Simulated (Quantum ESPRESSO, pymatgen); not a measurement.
# Which functional gets the lattice constants of InAs right?

InAs in the cubic space group F4̄3m; a = 6.058 Å, as measured (Physical Review, Serie 3. B - Condensed Matter 41, 12079 (1990)). The cell and the atoms were relaxed at zero pressure with six functionals in Quantum ESPRESSO.

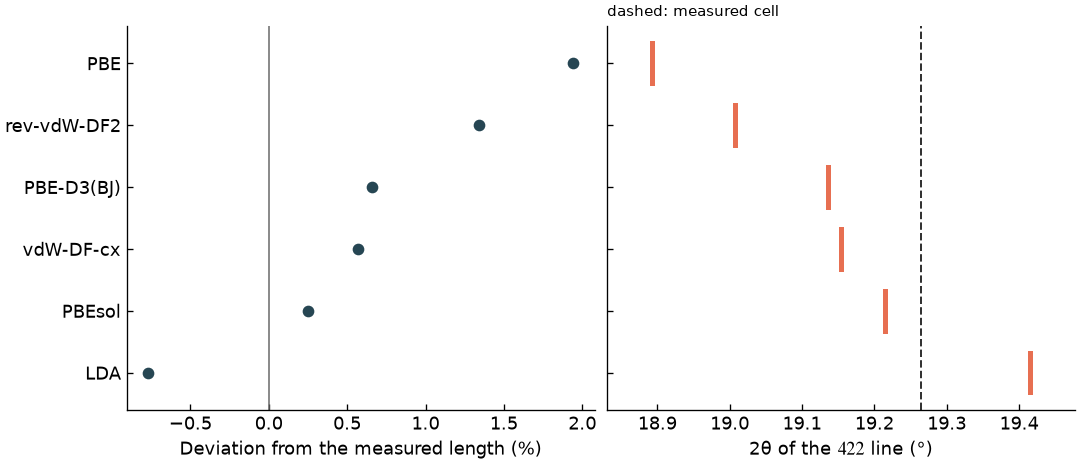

PBEsol comes closest to the measured volume (+0.7 %); LDA gives the smallest cell (−2.3 %) and PBE the largest (+5.9 %). LDA, PBEsol and PBE follow in their usual order: LDA binds most strongly, PBE least. The dispersion correction in PBE-D3(BJ) makes the cell's volume 3.7 % smaller than with PBE alone. In a powder pattern that matters: with X-rays of 0.4138 Å the (422) line stands at 19.26° for the measured cell and between 18.89° and 19.41° for the computed ones, a smaller cell giving the larger angle. The computed cells leave out thermal expansion and zero-point motion, which usually make a real cell slightly larger; the temperature of the measurement isn't recorded.

| functional | a (Å) | volume (%) |
| --- | --- | --- |
| measured | 6.058 |  |
| LDA | 6.011 | −2.3 |
| PBEsol | 6.073 | +0.7 |
| vdW-DF-cx | 6.092 | +1.7 |
| PBE-D3(BJ) | 6.098 | +2.0 |
| rev-vdW-DF2 | 6.139 | +4.1 |
| PBE | 6.176 | +5.9 |

Wall times of the underlying runs (InAs), on shared hosts:

| program | run | level | atoms | k-mesh | cutoff | hardware | wall time |
| --- | --- | --- | --- | --- | --- | --- | --- |
| pymatgen | X-ray powder pattern | – | – | – | – | 4 threads of Arm Neoverse V1 | 2.8 s |
| Quantum ESPRESSO's pw.x | cell relaxation | PBE | 2 | 9×9×9 | 544.2 eV | 4 MPI ranks of Arm Neoverse V1 | 27 s |
| Quantum ESPRESSO's pw.x | cell relaxation | PBEsol | 2 | 9×9×9 | 544.2 eV | 4 MPI ranks of Arm Neoverse V1 | 23 s |
| Quantum ESPRESSO's pw.x | cell relaxation | LDA | 2 | 9×9×9 | 544.2 eV | 4 MPI ranks of Arm Neoverse V1 | 24 s |
| Quantum ESPRESSO's pw.x | cell relaxation | PBE-D3(BJ) | 2 | 9×9×9 | 544.2 eV | 4 MPI ranks of Arm Neoverse V1 | 29 s |
| Quantum ESPRESSO's pw.x | cell relaxation | vdW-DF-cx | 2 | 9×9×9 | 544.2 eV | 4 MPI ranks of Arm Neoverse V1 | 50 s |
| Quantum ESPRESSO's pw.x | cell relaxation | rev-vdW-DF2 | 2 | 9×9×9 | 544.2 eV | 4 MPI ranks of Arm Neoverse V1 | 51 s |

[This study's Quantum ESPRESSO runs used version 7.5.]
